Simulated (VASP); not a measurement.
# Bi2Pd (Urvantsevite): free energy less that at the narrowest width against fermi-Dirac width σ, fitted and tested on a withheld row

System: Bi2Pd (Urvantsevite), 2 Bi and 1 Pd in the cell, space group I4/mmm. From the study “How k-mesh and smearing change a VASP run on Bi2Pd (Urvantsevite)”.

Method: convergence of LDA results with the smearing; plane waves and PAW (VASP 6.6.1).

One cell and one 7×7×7 mesh.

Computed values, one withheld:

```
Fermi-Dirac width σ (eV)  free energy less that at the narrowest width (meV/atom)
                    0.01                                                      0.0
                    0.05                                                     -2.0
                     0.1                                                     -7.2
                     0.2                                                        ?
                     0.5                                                   -182.2
```

Q: What free energy less that at the narrowest width should the row at fermi-Dirac width σ = 0.2 eV hold? Fit a suitable law to the other rows.

**Law.** In a metal whose density of states N is smooth at the Fermi level, smearing lowers the free energy by π² N σ²/6; the slope and curvature of N add a term in σ⁴, so the fit is a parabola in s = σ². In symbols, F = c0 + c1 s + c2 s², with free energy less that at the narrowest width in meV/atom.

**Fit.** Least squares on 4 rows gives c0 = -0.045663, c1 = -718.965 and c2 = -38.61.

```csv
Fermi-Dirac width σ (eV),s,computed,fit,computed − fit
0.01,1.000e-4,0.0,-0.12,0.12
0.05,0.0025,-2.0,-1.84,-0.16
0.1,0.01,-7.2,-7.24,0.04
0.5,0.25,-182.2,-182.20,0.00
```

The linear term gives N = 0.44 states per eV and atom, an average over the width; on a finite mesh the narrowest widths see single levels, not a smooth N.

**Prediction.** At fermi-Dirac width σ = 0.2 eV, s = 0.04, so the law predicts -28.87 meV/atom. The computed value is -26.2 meV/atom, 2.67 above the prediction. The row lies between fitted rows, so this is an interpolation.

So the prediction fails: the law follows the fitted rows but not this one.

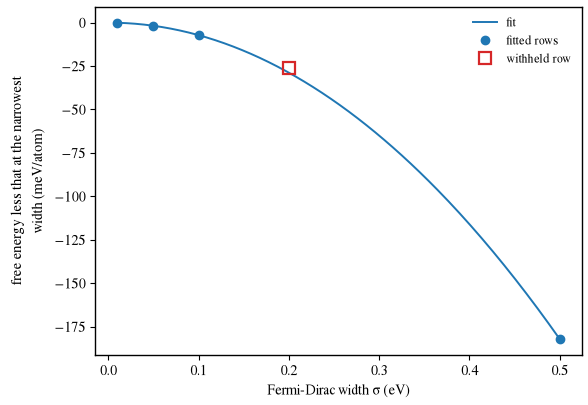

The rows, the fitted law and the withheld row.

Wall times in the study that this comes from, which may hold more runs than are used here (VASP, SCF, LDA, Bi2Pd, 3 atoms, cutoff 400 eV), all on 4 MPI ranks of Intel Xeon Platinum 8259CL at 2.50GHz (Skylake/Cascade Lake), shared host:

| k-mesh | runs | wall time |
| --- | --- | --- |
| 2×2×2 | 1 | 3.4 s |
| 3×3×3 | 1 | 4.6 s |
| 4×4×4 | 1 | 6.6 s |
| 5×5×5 | 1 | 6.2 s |
| 6×6×6 | 1 | 11 s |
| 8×8×8 | 1 | 16 s |
| 10×10×10 | 1 | 25 s |
| 13×13×13 | 1 | 46 s |
| 7×7×7 | 11 | 10 to 14 s each |

[Lines on the potential files, build, host, timing and source positions are cut from VASP's logs without a mark.]

[Logs are printed without paths, hosts, clocks, repeated set-up lines and the standing remarks that a program may print on its own settings, such as how far it seeks lower states.]

[Hosts, paths, dates, database ids (printed as entryN), source tags and the programs' standing remarks are cut or masked in the printed files.]

[A measured line is paired with the nearest computed mode of its activity, which favours agreement.]

[In band tables of VASP the shares of atoms and orbitals are scaled to a sum of 1 inside the atoms' spheres.]
